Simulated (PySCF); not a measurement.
# CHCl2F: NMR shifts, electronic excitations and K edges in gas and solvents

Aim: compute the NMR shifts, electronic excitations and K edges of CHCl2F (`FC(Cl)Cl`), and see what a dielectric continuum does where one was used.

Programs: PySCF 2.14.0, with density-fitted response routines of our own. Each step states its level of theory. These are calculated values for one molecule, in the gas phase or a continuum, unless marked as measured. Atoms are numbered from 0 throughout.

**Measured values to compare with.**

From G. Saielli, R. Bini, A. Bagno, Computational 19F NMR. 2. Organic compounds, RSC Adv. 2014, ESI (exp. from Berger-Braun-Kalinowski 1994 and Everett 1995): 19F shift of F0 against CFCl3 (phase not stated) -80.8 ppm.

From NIST CCCBDB Release 22 (SRD 101), experimental dipoles, for the gas: dipole moment 1.29 D.

From NIST CCCBDB Release 22 (SRD 101), experimental polarizabilities, for the gas: polarisability 6.611 Å³.

The results are compared with them further down.

### Step 1. The molecule as given

5 atoms, charge 0, multiplicity 1; geometry from: GFN2-xTB.

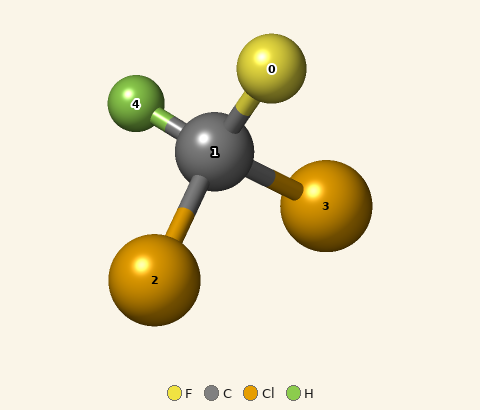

The starting geometry (fluorine yellow, carbon grey, chlorine amber, hydrogen green), atoms numbered; sticks join atoms by distance.

### Step 2. Optimising the geometry at PBE0-D3(BJ)/def2-SVP

Job settings and geometry (Å):

```
{"job": {"xc": "PBE0", "basis": "def2-SVP", "d3": "d3bj", "grid": 1, "kind": "geom"}, "charge": 0, "multiplicity": 1}
F     -0.066052     1.147083    -0.770034
C      0.003686     0.103481     0.070045
Cl     1.464783    -0.833947    -0.289317
Cl    -1.447231    -0.896273    -0.124772
H      0.053436     0.482509     1.096893
```

Log:

```text
step   0  E = -1058.10080506  max force = 0.011638
step   1  E = -1058.10104893  max force = 0.004244
step   2  E = -1058.10107532  max force = 0.000818
step   3  E = -1058.10107793  max force = 0.000301
optimisation converged
```

It took 5.5 s on 1 thread, shared host.

Step by step:

```
step  energy from step 0 (eV)  largest force component (eV/Å)
   0                   0.0000                          0.5985
   1                  -0.0066                          0.2182
   2                  -0.0074                          0.0421
   3                  -0.0074                          0.0155
```

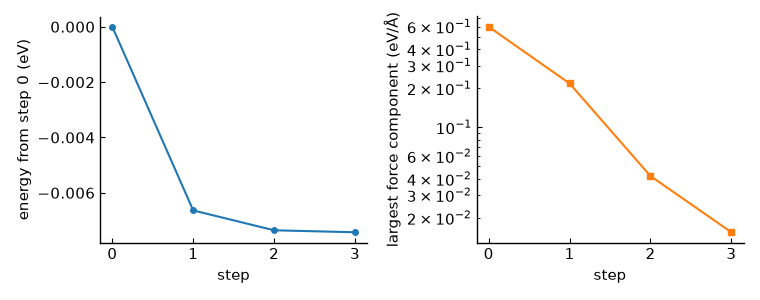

Energy and force, step by step.

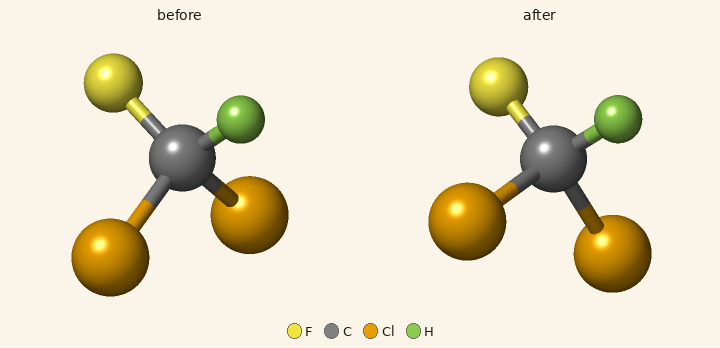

Before and after, at one scale.

Close pairs (by a distance rule), those that changed most:

```
  bond  before (Å)  after (Å)  change (Å)
 F0–C1       1.342      1.332      -0.009
C1–Cl3       1.773      1.766      -0.006
C1–Cl2       1.773      1.767      -0.006
 C1–H4       1.096      1.098      +0.002
```

The end geometry stands in the next job.

```
                         at the end point                value
  point group (found at 0.08 Å tolerance)                   Cs
rotational constants (GHz, main isotopes)  7.009, 3.282, 2.339
                        dipole moment (D)                 1.32
```

### Step 3. Nuclear shieldings: PBE0/pcSseg-1 in chloroform

Job settings and geometry (Å):

```
{"job": {"kind": "nmr", "xc": "PBE0", "basis": "pcSseg-1", "solvent": "chloroform", "pop": true}, "charge": 0, "multiplicity": 1}
F      0.278214     1.066077    -0.841700
C      0.036752     0.105145     0.049155
Cl     1.129399    -1.254768    -0.232050
Cl    -1.654245    -0.394102    -0.056491
H      0.217076     0.481352     1.064750
```

Method: GIAO PBE0/pcSseg-1 NMR shielding, non-relativistic, IEF-PCM chloroform.

Log:

```text
coarse grid: 6040 points
cycle   1  E = -1058.3394390869  dE =  5.043e-01  |g| = 6.133e-01  |ddm| = 1.969e+00
cycle   2  E = -1058.2316293500  dE =  1.078e-01  |g| = 9.936e-01  |ddm| = 9.386e-01
cycle   3  E = -1058.4186645271  dE = -1.870e-01  |g| = 2.441e-02  |ddm| = 5.649e-01
cycle   4  E = -1058.4187582766  dE = -9.375e-05  |g| = 1.511e-02  |ddm| = 3.677e-02
cycle   5  E = -1058.4187971761  dE = -3.890e-05  |g| = 4.213e-03  |ddm| = 1.503e-02
cycle   6  E = -1058.4188001525  dE = -2.976e-06  |g| = 1.358e-03  |ddm| = 3.711e-03
final grid: 51680 points
cycle   7  E = -1058.4462532644  dE = -2.187e-05  |g| = 4.941e-03  |ddm| = 1.167e-02
cycle   8  E = -1058.4462514705  dE =  1.794e-06  |g| = 5.587e-03  |ddm| = 5.628e-03
cycle   9  E = -1058.4462563665  dE = -4.896e-06  |g| = 1.051e-03  |ddm| = 3.199e-03
cycle  10  E = -1058.4462565225  dE = -1.560e-07  |g| = 7.318e-05  |ddm| = 6.617e-04
cycle  11  E = -1058.4462565234  dE = -9.509e-10  |g| = 3.515e-05  |ddm| = 1.067e-04
cycle  12  E = -1058.4462565236  dE = -2.408e-10  |g| = 8.643e-06  |ddm| = 2.991e-05
converged SCF energy = -1058.4462565236

GIAO shielding tensors (ppm)
atom      isotropic    diamagn.    paramagn.     s11        s22        s33       span
  0 F      268.974     471.460    -202.486    174.576    303.951    328.394    153.818
  1 C       65.192     238.723    -173.532     31.678     71.734     92.163     60.486
  2 Cl     596.159    1145.026    -548.867    277.128    514.493    996.857    719.729
  3 Cl     596.701    1145.027    -548.326    278.419    515.260    996.424    718.005
  4 H       23.743      25.681      -1.938     20.310     23.227     27.692      7.382
```

Run time: 4 s. Hardware: 1 thread, shared host.

The references, computed at this level on geometries of the same kind, shield at (ppm): 1H TMS 31.25, 13C TMS 185.2, 19F CFCl3 179.6. Their shielding less the atom's gives the shift. The references are single molecules in the same continuum, so shifts against H2O, NH3, PH3, H3PO4 or CFCl3 are not on the usual liquid scales and can be off by tens of ppm. Atoms listed in one row are averaged.

| atoms | environment | σ (ppm) | δ (ppm) | measured |
| --- | --- | --- | --- | --- |
| C1 | sp3 CH bonded to 2 Cl and F | 65.2 | 120.0 | – |
| H4 | hydrogen on an sp3 CH bonded to 2 Cl and F | 23.74 | 7.50 | – |
| F0 | fluorine on an sp3 carbon | 269.0 | -89.4 | -80.8 |
| Cl2, Cl3 | chlorine bonded to C | 596 | – | – |

Sources of the measured values: G. Saielli, R. Bini, A. Bagno, Computational 19F NMR. 2. Organic compounds, RSC Adv. 2014, ESI (exp. from Berger-Braun-Kalinowski 1994 and Everett 1995), against CFCl3.

The run also stored atomic charges by several schemes (e):

```csv
atoms,Mulliken,IAO,Hirshfeld,ESP fit
F0,-0.25,-0.26,-0.08,-0.04
C1,0.20,0.16,0.12,-0.18
"Cl2, Cl3",-0.08,-0.05,-0.06,-0.03
```

ESP fit charges:

```
atom  value (e)
  F0      -0.04
  C1      -0.18
 Cl2      -0.03
 Cl3      -0.03
  H4       0.28
```

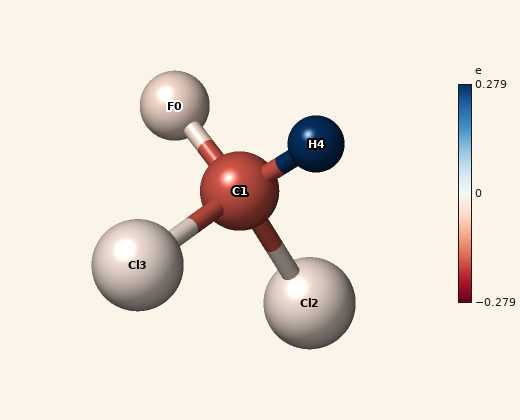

ESP fit charges, as colours on the atoms.

Mayer bond orders: F0–C1 0.98, C1–Cl2 1.01, C1–Cl3 1.01.

### Step 4. NMR shieldings: PBE0/pcSseg-1 in dichloromethane

Job settings and geometry (Å):

```
{"job": {"kind": "nmr", "xc": "PBE0", "basis": "pcSseg-1", "solvent": "dichloromethane", "pop": false}, "charge": 0, "multiplicity": 1}
F      0.278214     1.066077    -0.841700
C      0.036752     0.105145     0.049155
Cl     1.129399    -1.254768    -0.232050
Cl    -1.654245    -0.394102    -0.056491
H      0.217076     0.481352     1.064750
```

Level: GIAO PBE0/pcSseg-1 NMR shielding, non-relativistic, IEF-PCM dichloromethane.

Log:

```text
coarse grid: 6040 points
cycle   1  E = -1058.3405892325  dE =  5.031e-01  |g| = 6.114e-01  |ddm| = 1.969e+00
cycle   2  E = -1058.2357688686  dE =  1.048e-01  |g| = 9.848e-01  |ddm| = 9.273e-01
cycle   3  E = -1058.4192968170  dE = -1.835e-01  |g| = 2.441e-02  |ddm| = 5.559e-01
cycle   4  E = -1058.4193872375  dE = -9.042e-05  |g| = 1.604e-02  |ddm| = 3.713e-02
cycle   5  E = -1058.4194297849  dE = -4.255e-05  |g| = 4.354e-03  |ddm| = 1.537e-02
cycle   6  E = -1058.4194331038  dE = -3.319e-06  |g| = 1.272e-03  |ddm| = 3.775e-03
final grid: 51680 points
cycle   7  E = -1058.4468835194  dE = -2.188e-05  |g| = 4.849e-03  |ddm| = 1.160e-02
cycle   8  E = -1058.4468817985  dE =  1.721e-06  |g| = 5.442e-03  |ddm| = 5.495e-03
cycle   9  E = -1058.4468865374  dE = -4.739e-06  |g| = 1.043e-03  |ddm| = 3.140e-03
cycle  10  E = -1058.4468866928  dE = -1.554e-07  |g| = 6.775e-05  |ddm| = 6.521e-04
cycle  11  E = -1058.4468866936  dE = -8.456e-10  |g| = 2.750e-05  |ddm| = 9.782e-05
converged SCF energy = -1058.4468866936

GIAO shielding tensors (ppm)
atom      isotropic    diamagn.    paramagn.     s11        s22        s33       span
  0 F      269.705     471.506    -201.801    174.739    304.616    329.761    155.022
  1 C       65.083     238.739    -173.656     31.908     71.451     91.890     59.982
  2 Cl     597.958    1145.044    -547.086    279.275    516.724    997.877    718.602
  3 Cl     598.501    1145.045    -546.544    280.561    517.499    997.442    716.882
  4 H       23.691      25.570      -1.879     20.252     23.170     27.652      7.400
```

Wall time 2.7 s (1 thread, shared host).

Key values: σ C1 65.1, F0 269.7, Cl2 598, H4 23.69 ppm (means over like atoms).

### Step 5. Nuclear shieldings: PBE0/pcSseg-1 in tetrahydrofuran

Job settings and geometry (Å):

```
{"job": {"kind": "nmr", "xc": "PBE0", "basis": "pcSseg-1", "solvent": "tetrahydrofuran", "pop": false}, "charge": 0, "multiplicity": 1}
F      0.278214     1.066077    -0.841700
C      0.036752     0.105145     0.049155
Cl     1.129399    -1.254768    -0.232050
Cl    -1.654245    -0.394102    -0.056491
H      0.217076     0.481352     1.064750
```

Method: GIAO PBE0/pcSseg-1 NMR shielding, non-relativistic, IEF-PCM tetrahydrofuran.

Log:

```text
coarse grid: 6040 points
cycle   1  E = -1058.3403176335  dE =  5.034e-01  |g| = 6.118e-01  |ddm| = 1.969e+00
cycle   2  E = -1058.2347987208  dE =  1.055e-01  |g| = 9.869e-01  |ddm| = 9.300e-01
cycle   3  E = -1058.4191459423  dE = -1.843e-01  |g| = 2.440e-02  |ddm| = 5.580e-01
cycle   4  E = -1058.4192371351  dE = -9.119e-05  |g| = 1.581e-02  |ddm| = 3.704e-02
cycle   5  E = -1058.4192787425  dE = -4.161e-05  |g| = 4.333e-03  |ddm| = 1.529e-02
cycle   6  E = -1058.4192820010  dE = -3.258e-06  |g| = 1.291e-03  |ddm| = 3.765e-03
final grid: 51680 points
cycle   7  E = -1058.4467330598  dE = -2.188e-05  |g| = 4.869e-03  |ddm| = 1.161e-02
cycle   8  E = -1058.4467313231  dE =  1.737e-06  |g| = 5.474e-03  |ddm| = 5.522e-03
cycle   9  E = -1058.4467360949  dE = -4.772e-06  |g| = 1.045e-03  |ddm| = 3.152e-03
cycle  10  E = -1058.4467362504  dE = -1.555e-07  |g| = 6.884e-05  |ddm| = 6.544e-04
cycle  11  E = -1058.4467362513  dE = -8.688e-10  |g| = 2.931e-05  |ddm| = 9.980e-05
converged SCF energy = -1058.4467362513

GIAO shielding tensors (ppm)
atom      isotropic    diamagn.    paramagn.     s11        s22        s33       span
  0 F      269.534     471.495    -201.961    174.702    304.459    329.440    154.738
  1 C       65.110     238.735    -173.625     31.854     71.520     91.958     60.104
  2 Cl     597.536    1145.040    -547.504    278.770    516.202    997.634    718.864
  3 Cl     598.077    1145.041    -546.963    280.057    516.975    997.200    717.143
  4 H       23.704      25.597      -1.893     20.266     23.183     27.662      7.395
```

Wall time 2.7 s (1 thread, shared host).

Key values: σ C1 65.1, F0 269.5, Cl2 598, H4 23.70 ppm (means over like atoms).

### Step 6. Shielding tensors: WP04/pcSseg-1 in chloroform

Job settings and geometry (Å):

```
{"job": {"kind": "nmr", "xc": "WP04", "basis": "pcSseg-1", "solvent": "chloroform", "pop": false}, "charge": 0, "multiplicity": 1}
F      0.278214     1.066077    -0.841700
C      0.036752     0.105145     0.049155
Cl     1.129399    -1.254768    -0.232050
Cl    -1.654245    -0.394102    -0.056491
H      0.217076     0.481352     1.064750
```

Level: GIAO WP04/pcSseg-1 NMR shielding, non-relativistic, IEF-PCM chloroform.

Log:

```text
coarse grid: 6040 points
cycle   1  E = -1069.7047926492  dE =  4.710e-01  |g| = 8.654e-01  |ddm| = 2.034e+00
cycle   2  E = -1069.4819604903  dE =  2.228e-01  |g| = 1.432e+00  |ddm| = 1.279e+00
cycle   3  E = -1069.8217261171  dE = -3.398e-01  |g| = 1.272e-01  |ddm| = 8.048e-01
cycle   4  E = -1069.8248940355  dE = -3.168e-03  |g| = 2.429e-02  |ddm| = 1.264e-01
cycle   5  E = -1069.8250135481  dE = -1.195e-04  |g| = 5.626e-03  |ddm| = 2.332e-02
cycle   6  E = -1069.8250185199  dE = -4.972e-06  |g| = 2.353e-03  |ddm| = 5.651e-03
final grid: 51680 points
cycle   7  E = -1069.8549709594  dE = -1.497e-05  |g| = 6.793e-03  |ddm| = 1.319e-02
cycle   8  E = -1069.8549509419  dE =  2.002e-05  |g| = 1.146e-02  |ddm| = 1.270e-02
cycle   9  E = -1069.8549820279  dE = -3.109e-05  |g| = 4.865e-04  |ddm| = 8.106e-03
cycle  10  E = -1069.8549820590  dE = -3.115e-08  |g| = 2.782e-04  |ddm| = 4.556e-04
cycle  11  E = -1069.8549820696  dE = -1.061e-08  |g| = 4.686e-05  |ddm| = 1.609e-04
cycle  12  E = -1069.8549820700  dE = -4.059e-10  |g| = 8.090e-06  |ddm| = 3.934e-05
converged SCF energy = -1069.8549820700

GIAO shielding tensors (ppm)
atom      isotropic    diamagn.    paramagn.     s11        s22        s33       span
  0 F      265.728     474.576    -208.848    171.472    310.020    315.693    144.221
  1 C       45.284     240.432    -195.147      9.423     54.863     71.566     62.143
  2 Cl     543.918    1149.082    -605.164    198.691    429.669   1003.395    804.704
  3 Cl     544.513    1149.084    -604.571    200.039    430.555   1002.945    802.906
  4 H       24.115      26.226      -2.111     20.956     23.770     27.618      6.662
```

Wall time 2.9 s (1 thread, shared host).

Key values: σ C1 45.3, F0 265.7, Cl2 544, H4 24.11 ppm (means over like atoms).

### Step 7. Nuclear shieldings: wB97X-D/pcSseg-1 in chloroform

Job settings and geometry (Å):

```
{"job": {"kind": "nmr", "xc": "wB97X-D", "basis": "pcSseg-1", "solvent": "chloroform", "pop": false}, "charge": 0, "multiplicity": 1}
F      0.278214     1.066077    -0.841700
C      0.036752     0.105145     0.049155
Cl     1.129399    -1.254768    -0.232050
Cl    -1.654245    -0.394102    -0.056491
H      0.217076     0.481352     1.064750
```

Method: GIAO wB97X-D/pcSseg-1 NMR shielding, non-relativistic, IEF-PCM chloroform.

Log:

```text
coarse grid: 6040 points
cycle   1  E = -1058.6777855010  dE =  5.555e-01  |g| = 7.407e-01  |ddm| = 1.918e+00
cycle   2  E = -1058.6510078594  dE =  2.678e-02  |g| = 9.149e-01  |ddm| = 9.733e-01
cycle   3  E = -1058.8046091984  dE = -1.536e-01  |g| = 4.099e-02  |ddm| = 4.832e-01
cycle   4  E = -1058.8049106738  dE = -3.015e-04  |g| = 2.925e-02  |ddm| = 5.339e-02
cycle   5  E = -1058.8050560259  dE = -1.454e-04  |g| = 4.189e-03  |ddm| = 2.313e-02
cycle   6  E = -1058.8050640472  dE = -8.021e-06  |g| = 7.374e-04  |ddm| = 1.022e-02
final grid: 51680 points
cycle   7  E = -1058.8416560901  dE = -1.007e-04  |g| = 5.760e-03  |ddm| = 2.658e-02
cycle   8  E = -1058.8416579000  dE = -1.810e-06  |g| = 5.296e-03  |ddm| = 8.319e-03
cycle   9  E = -1058.8416625551  dE = -4.655e-06  |g| = 6.686e-04  |ddm| = 3.262e-03
cycle  10  E = -1058.8416626390  dE = -8.393e-08  |g| = 2.524e-04  |ddm| = 6.212e-04
cycle  11  E = -1058.8416626487  dE = -9.735e-09  |g| = 5.435e-05  |ddm| = 1.962e-04
cycle  12  E = -1058.8416626495  dE = -7.278e-10  |g| = 2.388e-05  |ddm| = 6.630e-05
converged SCF energy = -1058.8416626495

GIAO shielding tensors (ppm)
atom      isotropic    diamagn.    paramagn.     s11        s22        s33       span
  0 F      276.101     471.826    -195.725    184.044    309.524    334.733    150.689
  1 C       66.669     238.822    -172.153     33.369     72.139     94.499     61.129
  2 Cl     595.724    1145.294    -549.570    269.713    511.828   1005.631    735.918
  3 Cl     596.279    1145.295    -549.015    271.037    512.574   1005.227    734.190
  4 H       23.980      25.818      -1.838     20.584     23.423     27.932      7.348
```

It took 3.7 s on 1 thread, shared host.

This run: σ C1 66.7, F0 276.1, Cl2 596, H4 23.98 ppm (means over like atoms).

### Step 8. Ultraviolet spectrum: CAM-B3LYP/def2-SVPD

Job settings and geometry (Å):

```
{"job": {"kind": "uv", "xc": "CAM-B3LYP", "basis": "def2-SVPD", "dynamic": true, "nstates": 6, "ntriplets": 0}, "charge": 0, "multiplicity": 1}
F      0.278214     1.066077    -0.841700
C      0.036752     0.105145     0.049155
Cl     1.129399    -1.254768    -0.232050
Cl    -1.654245    -0.394102    -0.056491
H      0.217076     0.481352     1.064750
```

Level: TDDFT CAM-B3LYP/def2-SVPD, vertical, gas phase, core orbitals frozen in the response.

Log:

```text
coarse grid: 6040 points
cycle   1  E = -1058.3232747322  dE =  5.255e-01  |g| = 6.929e-01  |ddm| = 2.525e+00
cycle   2  E = -1058.2476569504  dE =  7.562e-02  |g| = 9.716e-01  |ddm| = 1.593e+00
cycle   3  E = -1058.4361644983  dE = -1.885e-01  |g| = 3.007e-02  |ddm| = 9.318e-01
cycle   4  E = -1058.4363382808  dE = -1.738e-04  |g| = 2.405e-02  |ddm| = 7.963e-02
cycle   5  E = -1058.4364425404  dE = -1.043e-04  |g| = 5.020e-03  |ddm| = 2.105e-02
cycle   6  E = -1058.4364496868  dE = -7.146e-06  |g| = 8.861e-04  |ddm| = 9.361e-03
final grid: 51680 points
cycle   7  E = -1058.5476205272  dE = -9.461e-06  |g| = 2.236e-03  |ddm| = 1.729e-02
cycle   8  E = -1058.5476206427  dE = -1.155e-07  |g| = 2.222e-03  |ddm| = 4.084e-03
cycle   9  E = -1058.5476215044  dE = -8.617e-07  |g| = 3.390e-04  |ddm| = 2.050e-03
cycle  10  E = -1058.5476215282  dE = -2.383e-08  |g| = 5.922e-05  |ddm| = 4.531e-04
cycle  11  E = -1058.5476215293  dE = -1.090e-09  |g| = 2.005e-05  |ddm| = 1.216e-04
cycle  12  E = -1058.5476215294  dE = -1.028e-10  |g| = 6.169e-06  |ddm| = 3.256e-05
converged SCF energy = -1058.5476215294

Static polarisability (au): isotropic 43.175, principal 35.980 40.580 52.966

Singlet excitations
state   eV       nm        f      main configurations
  1   7.1768    172.8   0.01456   H->L 0.87
  2   7.4339    166.8   0.00318   H-1->L 0.84
  3   7.5034    165.2   0.00032   H-2->L 0.82, H-1->L+1 0.09
  4   7.9238    156.5   0.00066   H-3->L 0.49, H->L+1 0.36
  5   8.6318    143.6   0.00164   H->L+1 0.39, H-3->L 0.27, H-2->L+1 0.13
  6   8.7821    141.2   0.00003   H->L+2 0.43, H-1->L+1 0.37
```

Wall time 6.3 s (1 thread, shared host).

The orbitals next to the gap, with their largest atomic shares:

```csv
orbital,eV,atoms
HOMO−3,-11.75,"Cl3 41 %, Cl2 41 %, C1 9 %"
HOMO−2,-11.12,"Cl3 44 %, Cl2 43 %, C1 8 %"
HOMO−1,-11.00,"Cl2 39 %, Cl3 38 %, C1 14 %"
HOMO,-10.66,"Cl2 48 %, Cl3 48 %"
LUMO,0.49,"Cl2 35 %, Cl3 35 %, C1 22 %"
LUMO+1,1.33,"Cl2 37 %, Cl3 37 %, C1 20 %"
LUMO+2,1.36,"Cl3 28 %, Cl2 27 %, C1 21 %"
```

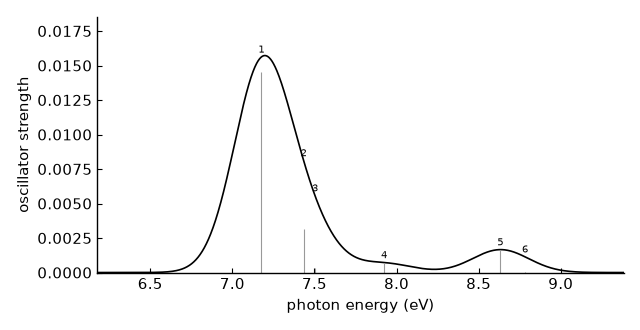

Absorption spectrum from the 6 singlet states computed; above the last one it falls off for lack of states. Lines are broadened to a width of 0.40 eV (Gaussian).

Further results of this job:

| property | computed | measured |
| --- | --- | --- |
| dipole moment (D) | 1.30 | 1.29 |
| polarisability (Å³) | 6.40 | 6.61 |
| HOMO–LUMO gap (eV) | 11.14 | – |
| −ε(HOMO) (eV) | 10.66 | – |
| C6 with itself (au) | 828 | – |

Measured: gas; NIST CCCBDB Release 22 (SRD 101), experimental dipoles; gas; NIST CCCBDB Release 22 (SRD 101), experimental polarizabilities.

### Step 9. Excited states and response: CAM-B3LYP/def2-SVPD in chloroform

Job settings and geometry (Å):

```
{"job": {"kind": "uv", "xc": "CAM-B3LYP", "basis": "def2-SVPD", "solvent": "chloroform", "nstates": 6, "ntriplets": 0}, "charge": 0, "multiplicity": 1}
F      0.278214     1.066077    -0.841700
C      0.036752     0.105145     0.049155
Cl     1.129399    -1.254768    -0.232050
Cl    -1.654245    -0.394102    -0.056491
H      0.217076     0.481352     1.064750
```

With the program's defaults for keys left out, this is: TDDFT CAM-B3LYP/def2-SVPD, vertical, IEF-PCM chloroform (non-equilibrium linear response), core orbitals frozen in the response.

Log:

```text
coarse grid: 6040 points
cycle   1  E = -1058.3300597080  dE =  5.189e-01  |g| = 6.809e-01  |ddm| = 2.525e+00
cycle   2  E = -1058.2711191457  dE =  5.894e-02  |g| = 9.222e-01  |ddm| = 1.526e+00
cycle   3  E = -1058.4392980058  dE = -1.682e-01  |g| = 3.572e-02  |ddm| = 8.905e-01
cycle   4  E = -1058.4394909294  dE = -1.929e-04  |g| = 2.964e-02  |ddm| = 7.980e-02
cycle   5  E = -1058.4396491042  dE = -1.582e-04  |g| = 3.736e-03  |ddm| = 2.422e-02
cycle   6  E = -1058.4396543525  dE = -5.248e-06  |g| = 6.371e-04  |ddm| = 9.339e-03
final grid: 51680 points
cycle   7  E = -1058.5508080824  dE = -9.376e-06  |g| = 2.167e-03  |ddm| = 1.723e-02
cycle   8  E = -1058.5508081522  dE = -6.981e-08  |g| = 2.189e-03  |ddm| = 4.049e-03
cycle   9  E = -1058.5508090356  dE = -8.833e-07  |g| = 2.903e-04  |ddm| = 2.072e-03
cycle  10  E = -1058.5508090532  dE = -1.758e-08  |g| = 6.534e-05  |ddm| = 4.105e-04
cycle  11  E = -1058.5508090542  dE = -1.043e-09  |g| = 3.030e-05  |ddm| = 1.097e-04
cycle  12  E = -1058.5508090544  dE = -2.144e-10  |g| = 3.766e-06  |ddm| = 3.664e-05
converged SCF energy = -1058.5508090544

Static polarisability (au): isotropic 52.148, principal 43.717 49.091 63.635

Singlet excitations
state   eV       nm        f      main configurations
  1   7.2250    171.6   0.02066   H->L 0.88
  2   7.4418    166.6   0.00367   H-1->L 0.85
  3   7.5462    164.3   0.00026   H-2->L 0.83, H-1->L+1 0.08
  4   7.9834    155.3   0.00077   H-3->L 0.50, H->L+1 0.35
  5   8.6848    142.8   0.00375   H->L+1 0.39, H-3->L 0.26, H-2->L+1 0.13
  6   8.8153    140.6   0.01234   H-1->L+1 0.53, H->L+2 0.21
```

Run time: 5.4 s. Hardware: 1 thread, shared host.

In short: HOMO -10.60 eV, LUMO 0.63 eV; lowest singlet 7.22 eV.

(Part 1 of 2 ends here.)
